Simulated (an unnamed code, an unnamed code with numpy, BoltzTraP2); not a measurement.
# Band extrema and thermoelectric coefficients of CsH, part 2 of 2

Wanted: the gap, valleys, effective masses and constant-relaxation-time transport of CsH.

unnamed code; DFT PBEsol, scalar-relativistic, plane waves, PAW.

So far, gap on the ground-state mesh (eV): step 2 (a first look on a coarse mesh) 2.15; step 5 (k-mesh 8×8×8, smearing width 0.01 eV, other band count) 2.15.

The database entry behind the starting cell differs from later determinations by our own check (0.1 to 0.3 % short, probably kX units), so it need not match the best structure at ambient conditions.

## Step 6: Boltzmann transport at constant relaxation time

The bands are interpolated by star functions and summed on a fine mesh. With rigid bands and one relaxation time τ, the Seebeck coefficient is free of τ and the conductivities scale with it.

This step: DFT PBEsol, scalar-relativistic, plane waves, PAW (unnamed code with numpy post-processing).

This step gave:

```
hole density-of-states mass at 300 K     : 1.87 m_e, all valleys
electron density-of-states mass at 300 K : 1.16 m_e, all valleys; rough where light
gap used                                 : 2.146 eV
```

Rigid bands, constant relaxation time; rows that the mesh does not resolve are left out; x, y and z agree. Transport, by row, the first 40 of 48 rows:

```tsv
T (K)	doping (cm^-3, + holes)	mu - E_VBM (eV)	S x (uV/K)	sigma/tau x (1/(Ω m s))	kappa_e/tau x (W/(m K s))	S² sigma/tau x (W/(m K² s))	R_H, B along z (cm³/C)	Lorenz number (1e-8 V²/K²)	conductivity mass (m_e)	minority/majority carriers	mean S with tau ~ 1/DOS (uV/K)
300	-1.00e21	2.436	-36.2	5.28e19	3.76e14	6.91e10	-0.00617	2.37	0.534	7.80e-43	-18.8
300	-3.00e20	2.278	-77.1	1.71e19	1.14e14	1.02e11	-0.0206	2.22	0.494	1.20e-39	-50.2
300	-1.00e20	2.203	-138.9	5.86e18	3.61e13	1.13e11	-0.0618	2.05	0.481	6.30e-38	-101.3
300	-3.00e19	2.154	-226.9	1.79e18	1.03e13	9.19e10	-0.206	1.93	0.473	1.40e-36	-182.6
300	-1.00e19	2.119	-316.5	5.99e17	3.38e12	6.00e10	-0.618	1.88	0.471	1.60e-35	-269.5
300	-3.00e18	2.086	-418.4	1.80e17	1.01e12	3.15e10	-2.06	1.87	0.47	1.90e-34	-370.3
300	-1.00e18	2.058	-512.5	6.00e16	3.35e11	1.58e10	-6.18	1.86	0.469	1.80e-33	-464.1
300	-1.00e17	1.998	-710.7	6.00e15	3.35e10	3.03e9	-61.8	1.86	0.469	1.80e-31	-662.2
300	1.00e17	0.1671	770.8	3.77e15	2.06e10	2.24e9	59.4	1.82	0.747	1.80e-31	718.4
300	1.00e18	0.1075	572.5	3.77e16	2.06e11	1.24e10	5.94	1.82	0.748	1.80e-33	520.2
300	3.00e18	0.0788	478.1	1.13e17	6.19e11	2.58e10	1.98	1.83	0.748	1.90e-34	425.9
300	1.00e19	0.0467	375.3	3.76e17	2.07e12	5.29e10	0.594	1.84	0.749	1.70e-35	323.6
300	3.00e19	0.0157	283.2	1.12e18	6.26e12	9.00e10	0.198	1.86	0.754	1.70e-36	232.7
300	1.00e20	-0.0245	188.1	3.67e18	2.13e13	1.30e11	0.0594	1.94	0.768	1.10e-37	141
300	3.00e20	-0.0763	114.4	1.05e19	6.56e13	1.37e11	0.0197	2.08	0.806	4.80e-39	72.9
300	1.00e21	-0.1716	59.3	3.07e19	2.11e14	1.08e11	0.00582	2.29	0.917	3.60e-41	24.9
600	-1.00e21	2.427	-71.4	5.20e19	6.97e14	2.65e11	-0.00618	2.24	0.542	8.20e-22	-40.4
600	-3.00e20	2.261	-136.9	1.67e19	2.03e14	3.13e11	-0.0206	2.03	0.506	6.80e-20	-97.2
600	-1.00e20	2.169	-216.5	5.70e18	6.54e13	2.67e11	-0.0619	1.91	0.494	1.20e-18	-170.9
600	-3.00e19	2.094	-314.3	1.73e18	1.93e13	1.70e11	-0.206	1.86	0.49	1.70e-17	-265.6
600	-1.00e19	2.033	-407.1	5.77e17	6.39e12	9.56e10	-0.619	1.84	0.488	1.70e-16	-357.5
600	-3.00e18	1.97	-510.2	1.73e17	1.91e12	4.51e10	-2.06	1.84	0.488	1.90e-15	-460.2
600	-1.00e18	1.913	-604.7	5.78e16	6.37e11	2.11e10	-6.19	1.84	0.488	1.70e-14	-554.6
600	-1.00e17	1.793	-803	5.78e15	6.37e10	3.73e9	-61.9	1.84	0.488	1.70e-12	-752.9
600	1.00e17	0.3928	866.7	3.37e15	3.66e10	2.53e9	59.6	1.81	0.836	1.70e-12	806.5
600	1.00e18	0.2736	668.4	3.37e16	3.66e11	1.51e10	5.96	1.81	0.836	1.70e-14	608.1
600	3.00e18	0.2167	573.8	1.01e17	1.10e12	3.33e10	1.99	1.81	0.836	1.90e-15	513.6
600	1.00e19	0.1538	470.4	3.37e17	3.67e12	7.45e10	0.596	1.81	0.837	1.70e-16	410.3
600	3.00e19	0.0954	376.8	1.01e18	1.10e13	1.43e11	0.199	1.82	0.84	1.80e-17	316.8
600	1.00e20	0.0274	276.5	3.31e18	3.68e13	2.53e11	0.0595	1.85	0.851	1.50e-18	217.2
600	3.00e20	-0.0448	191	9.58e18	1.11e14	3.50e11	0.0198	1.92	0.882	1.20e-19	132.9
600	1.00e21	-0.1527	113.6	2.87e19	3.59e14	3.71e11	0.0058	2.08	0.981	4.50e-21	56.7
900	-1.00e21	2.412	-102.9	5.08e19	9.66e14	5.38e11	-0.00618	2.11	0.554	1.30e-14	-62.6
900	-3.00e20	2.231	-181	1.62e19	2.83e14	5.32e11	-0.0207	1.94	0.521	4.40e-13	-134.5
900	-1.00e20	2.118	-266.8	5.52e18	9.25e13	3.93e11	-0.062	1.86	0.511	5.60e-12	-217
900	-3.00e19	2.014	-367.2	1.67e18	2.75e13	2.25e11	-0.207	1.83	0.507	7.10e-11	-315.8
900	-1.00e19	1.926	-460.8	5.57e17	9.14e12	1.18e11	-0.62	1.82	0.506	6.70e-10	-409
900	-3.00e18	1.832	-564.2	1.67e17	2.74e12	5.32e10	-2.07	1.82	0.506	7.50e-9	-512.3
900	-1.00e18	1.746	-658.8	5.57e16	9.13e11	2.42e10	-6.2	1.82	0.506	6.80e-8	-606.8
900	-1.00e17	1.567	-857.2	5.57e15	9.14e10	4.10e9	-62	1.82	0.506	6.80e-6	-805.1
```

Mean of the diagonal. Table of Seebeck coefficient by p-type doping:

```tsv
p-type doping (cm^-3)	300 K (μV/K)	600 K (μV/K)	900 K (μV/K)
1.0e17	771	867	927
1.0e18	572	668	728
3.0e18	478	574	634
1.0e19	375	470	530
3.0e19	283	377	436
1.0e20	188	276	334
3.0e20	114	191	245
1.0e21	59.3	114	158
```

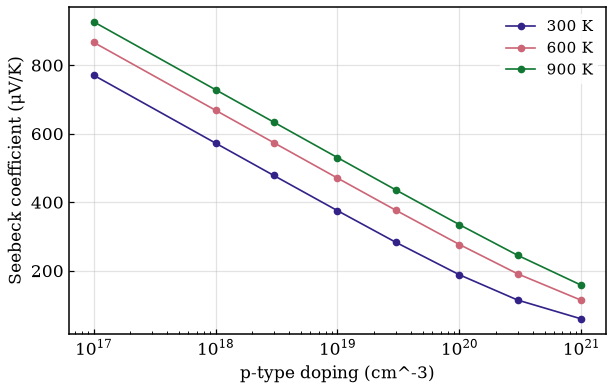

Seebeck coefficient against p-type doping.

The density of states has structure finer than the step of the table below, so its rows give means over 0.25 eV, whole bins alone (the curve runs from -1.5 to 3.64 eV). Peaks (eV: height): -0.720: 2.79, 3.340: 3.28.

The density of states by energy, zero at the valence-band maximum; means over each step:

```tsv
energy (eV)	density of states (states/eV/cell)
-1.25	0.338
-1.00	1.43
-0.75	2.46
-0.50	2.47
-0.25	0.950
0.00	0.144
0.25	0
0.50	0
0.75	0
1.00	0
1.25	0
1.50	0
1.75	0
2.00	5.0e-5
2.25	0.174
2.50	0.417
2.75	0.653
3.00	1.06
3.25	2.33
3.50	1.86
```

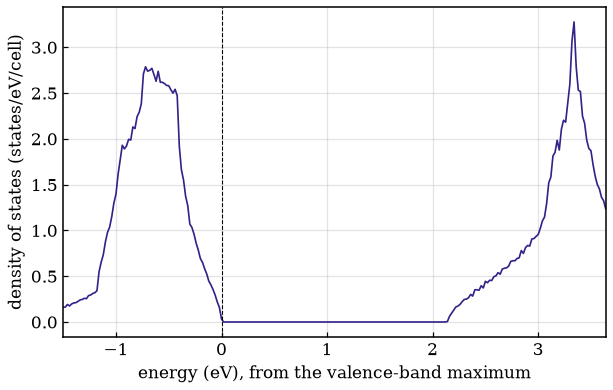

Density of states, plotted against energy.

Settings: bands on 18×18×18 points, 1247 star functions (5 a point), sums on 108×108×108; no shift of the gap.

The thermal density-of-states mass of electrons, 1.2 mₑ, agrees with 1.1 mₑ from the curvature and the valley count.

## Step 7: BoltzTraP2

A public code on the same bands checks the own sums.

This step: DFT PBEsol, scalar-relativistic, plane waves, PAW; rigid bands, constant relaxation time (BoltzTraP2 26.3.1).

Started as:

```sh
> btp2 -vv -n 2 interpolate -m 5 -e -0.11 -E 0.11 boltztrap.boltztrap
> btp2 -vv -n 2 integrate interpolation.bt2 250:800:250
```

Numbers of over 12 decimals in the logs are rounded to 6 here.

Log:

```text
[... loader messages cut ...]
INFO    │ successfully loaded a VASP calculation
INFO    │ Fermi energy: 0.158234
INFO    │ Number of independent second-order linear response tensors: 1
INFO    │ Nvalence (before BANDANA) = 10.0
INFO    │ BANDANA output
INFO    │ 4 0.053493 0.118796 True
INFO    │ 5 0.197672 0.307652 True
INFO    │ 6 0.256508 0.320538 True
INFO    │ Nvalence (after BANDANA chops off low and high lying bands) = 2.0
INFO    │ there are 195 irreducible k points in the input
INFO    │ 975 irreducible k points have been requested
INFO    │ 48 unique rotations
INFO    │ 46800 total k points in the sphere
INFO    │ 1174 irreducible k points have been generated
INFO    │ the interpolation took 0.324 s
INFO    │ about to save the results to <dir>
INFO    │ saving the results took 0.0609 s
INFO    │ successfully loaded a BT2 calculation
INFO    │ Fermi energy: 0.158234
INFO    │ sucessfully loaded interpolation.bt2
INFO    │ rebuilding the bands took 0.386 s
INFO    │ computing the DOS took 0.19 s
INFO    │ smoothing the DOS took 0.000533 s
INFO    │ Temperatures: [250. 500. 750.]
INFO    │ Fermi level from DFT: 0.158234
INFO    │ Refined Fermi level: 0.158239
INFO    │ Intrinsic chemical potential for each T: [0.15823905 0.15823905 0.15823905]
INFO    │ Chemical potentials: [0.07542999 0.07582526 0.07622053 0.0766158  0.07701107 0.07740634
INFO    │  ...
INFO    │ computing the FD moments took 0.177 s
INFO    │ trace output file: interpolation.trace
INFO    │ conductivity/seebeck output file: interpolation.condtens
INFO    │ Hall coefficient output file: interpolation.halltens
INFO    │ JSON output file: interpolation.btj
```

Elapsed: 4.6 s, on 2 threads of Intel Xeon Platinum 8375C at 2.90GHz (Ice Lake), shared host; peak memory 0.39 GiB; 4.8 s of CPU time.

Resolved: 1.6 or more steps of the interpolation mesh to the thermal or Fermi wavevector, and some 400 points in the thermal shell; interpolated between the rows of .condtens and .halltens to the stated doping; x, y and z agree. Transport, by row:

```tsv
T (K)	doping (cm^-3, + holes)	mu - E_VBM (eV)	S x (uV/K)	sigma/tau x (1/(Ω m s))	kappa_e/tau x (W/(m K s))	R_H xyz, B along z (cm³/C)	resolved by the mesh
250	-1.00e21	2.437	-33.7	5.31e19	3.12e14	-0.00613	yes
250	-3.00e20	2.279	-65.6	1.67e19	9.75e13	-0.0212	no
250	-1.00e20	2.205	-117.9	6.07e18	3.01e13	-0.06	no
250	-3.00e19	2.161	-207.3	1.87e18	8.54e12	-0.198	no
250	-1.00e19	2.131	-296.7	6.27e17	2.80e12	-0.594	no
250	-1.00e18	2.079	-492.4	6.28e16	2.77e11	-5.96	no
250	1.00e18	0.0833	547.1	3.89e16	1.77e11	5.87	yes
250	1.00e19	0.0323	350.7	3.87e17	1.78e12	0.589	yes
250	3.00e19	0.0057	259.9	1.15e18	5.37e12	0.197	yes
250	1.00e20	-0.0301	167.3	3.74e18	1.83e13	0.0592	no
250	3.00e20	-0.0792	97.2	1.06e19	5.70e13	0.0198	no
250	1.00e21	-0.1732	50.3	3.13e19	1.80e14	0.00575	yes
500	-1.00e21	2.431	-60.6	5.22e19	5.96e14	-0.00618	yes
500	-3.00e20	2.267	-118.4	1.67e19	1.76e14	-0.0208	yes
500	-1.00e20	2.182	-192.6	5.78e18	5.60e13	-0.0616	yes
500	-3.00e19	2.116	-289	1.77e18	1.63e13	-0.204	yes
500	-1.00e19	2.065	-381.6	5.93e17	5.36e12	-0.609	yes
500	-1.00e18	1.964	-579.1	5.94e16	5.32e11	-6.09	yes
500	1.00e18	0.215	642.3	3.52e16	3.18e11	5.94	yes
500	1.00e19	0.1149	444.5	3.51e17	3.19e12	0.594	yes
500	3.00e19	0.0657	351.2	1.05e18	9.60e12	0.198	yes
500	1.00e20	0.0073	251.9	3.44e18	3.22e13	0.0594	yes
500	3.00e20	-0.0576	168.9	9.92e18	9.73e13	0.0197	yes
500	1.00e21	-0.1603	96.4	2.96e19	3.15e14	0.00578	yes
750	-1.00e21	2.421	-88.1	5.14e19	8.36e14	-0.00618	yes
750	-3.00e20	2.247	-160.1	1.64e19	2.45e14	-0.0208	yes
750	-1.00e20	2.145	-242.6	5.60e18	7.98e13	-0.062	yes
750	-3.00e19	2.056	-341.8	1.70e18	2.36e13	-0.206	yes
750	-1.00e19	1.981	-435.2	5.69e17	7.82e12	-0.617	yes
750	-1.00e18	1.831	-632.9	5.70e16	7.78e11	-6.17	yes
750	1.00e18	0.3673	701.1	3.18e16	4.25e11	5.96	yes
750	1.00e19	0.2178	503	3.17e17	4.26e12	0.596	yes
750	3.00e19	0.1455	409.1	9.48e17	1.28e13	0.198	yes
750	1.00e20	0.0629	308	3.12e18	4.25e13	0.0595	yes
750	3.00e20	-0.0209	220.2	9.08e18	1.27e14	0.0197	yes
750	1.00e21	-0.1375	136.9	2.75e19	4.06e14	0.00578	yes
```

## Step 8: Summary of results

```json
{
  "gap": "2.146 eV, direct",
  "valence-band maximum": "L",
  "conduction-band minimum": "L",
  "electron masses (mₑ)": "0.367, 0.507, 0.507",
  "electron valleys": "4",
  "hole masses (mₑ)": "0.468, 0.869, 0.869",
  "hole valleys": "4",
  "Seebeck coefficient at 300 K, n-type 1e19 cm⁻³ (x, y, z)": "-316, -316, -316 µV/K",
  "Seebeck coefficient at 300 K, p-type 1e19 cm⁻³ (x, y, z)": "375, 375, 375 µV/K"
}
```

In words: CsH has a direct gap of 2.15 eV at this level, from L to L, with conductivity masses of 0.45 mₑ (from the curvature) for electrons and 0.68 mₑ for holes. At 1e20 cm⁻³ and 300 K the power factor over τ is larger for holes, by a factor of 1.2; equal relaxation times are assumed, which favours heavy bands. Between 1e17 and 1e18 cm⁻³ the Seebeck coefficient of holes falls by 198 µV/K, the (k/e) ln 10 = 198 µV/K a decade of a non-degenerate gas. Semilocal functionals usually give gaps that are too small, and light masses that are too light along with them. Spin–orbit coupling is left out, which can shift and split bands of the heavier elements.

[Launcher and loader lines and one remark on files are left out of these logs.]

[Logs are printed without paths, hosts, clocks, repeated set-up lines and the standing remarks that a program may print on its own settings, such as how far it seeks lower states.]

[Hosts, paths, dates, database ids (printed as entryN), source tags and the programs' standing remarks are cut or masked in the printed files.]
